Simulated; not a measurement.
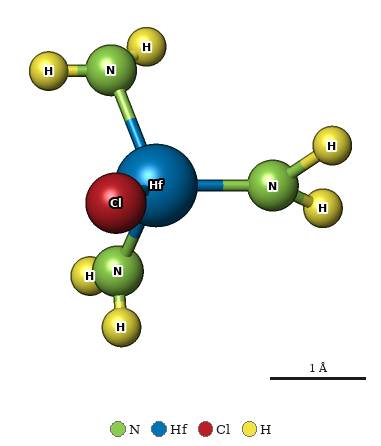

The input geometry (ball-and-stick view, seen at a tilt). Sticks mark near contacts. Bond lengths as drawn: Cl–Hf 1.41 Å, Hf–N 1.24 to 1.41 Å and H–N 0.57 to 0.86 Å.

Single-point calculation of HfN3H6Cl

System: HfN3H6Cl.
Method: RKS B97/def2-SVPD.

Some settings of this run were made unusual or wrong on purpose. The geometry was changed on purpose from one at this level: PBE0-D4/def2-TZVP.

### Input
```yaml
crystal:
  periodic: [false, false, false]
  atoms:
    - {symbol: N, position_ang: [-1.101439, 0.133270, -0.295891]}
    - {symbol: Hf, position_ang: [0.095379, 0.339849, -0.019720]}
    - {symbol: N, position_ang: [0.285927, -0.190947, 1.271309]}
    - {symbol: N, position_ang: [0.693292, -0.406870, -0.805902]}
    - {symbol: Cl, position_ang: [0.544934, 1.667971, -0.113469]}
    - {symbol: H, position_ang: [-1.806550, 0.556809, -0.029856]}
    - {symbol: H, position_ang: [-1.560172, -0.307646, -0.645747]}
    - {symbol: H, position_ang: [0.926867, -0.095457, 1.410535]}
    - {symbol: H, position_ang: [-0.133278, -0.542567, 1.430316]}
    - {symbol: H, position_ang: [0.789009, -0.315802, -1.389459]}
    - {symbol: H, position_ang: [0.989927, -0.918012, -0.784900]}
basis:
  gaussian: {orbitals: def2-SVPD}
hamiltonian: {xc: {name: B97}}
```

Run on 4 threads of Arm Neoverse V1, 23 GiB of memory available, shared host.

Launched with:
```bash
dft run in.yaml --threads 4 --pin off --events-out ev --progress --plain --max-ram 11315MiB
```

### What the program printed
```
Functional definition: B97
  name "B97"
  cite "Becke, J. Chem. Phys. 107, 8554 (1997) doi:10.1063/1.475007"
  parameter cx = 0.1943
  parameter cx0 = 0.8094
  parameter cx1 = 0.5073
  parameter cx2 = 0.7481
  parameter css0 = 0.1737
  parameter css1 = 2.3487
  parameter css2 = -2.4868
  parameter cos0 = 0.9454
  parameter cos1 = 0.7471
  parameter cos2 = -4.5961
  exchange = spin_sum(e_x_unif_s*poly(b97_u_x, cx0, cx1, cx2)) + cx*exact_x
  correlation = spin_sum(e_c_pw_same_spin*poly(b97_u_same, css0, css1, css2))
      + integral(e_c_pw_opposite_spin*poly(b97_u_opposite, cos0, cos1, cos2))
1523 factors; their error is unknown
mean field evaluation 1: about -18197.4078 eV, gradient 1.7e2 eV
mean field evaluation 2: about -17781.1614 eV, gradient 4.1e2 eV
mean field evaluation 4: about -18246.8975 eV, gradient 3.9e1 eV
mean field evaluation 8: about -18249.3446 eV, gradient 4.3e-1 eV
mean field evaluation 16: about -18249.4580 eV, gradient 4.3e-4 eV
mean field -18249.45795046 eV, -670.6552097526 hartree, gradient 1.3e-5 eV, S^2 0.000000; 0 other end points of the search recorded, 0 dependent functions left out
reference -18249.45798637 eV, -670.6552110723 hartree; 28, 28 occupied and 142, 142 virtual orbitals, 1523 factors
Total energy: -18249.45798637 eV, -670.6552110723 hartree
```

### Outcome

| quantity | value |
| --- | --- |
| outcome | converged |
| total energy | −18249.4580 eV |
| SCF solution under orbital rotations | stable |
| wall time | 8 s (CPU time 29 s) |
| peak memory | 0.43 GiB |

### Diagnosis

The input was spoiled on purpose: squeeze. The run converged all the same; its numbers are those of the faulty input and shouldn't be used.
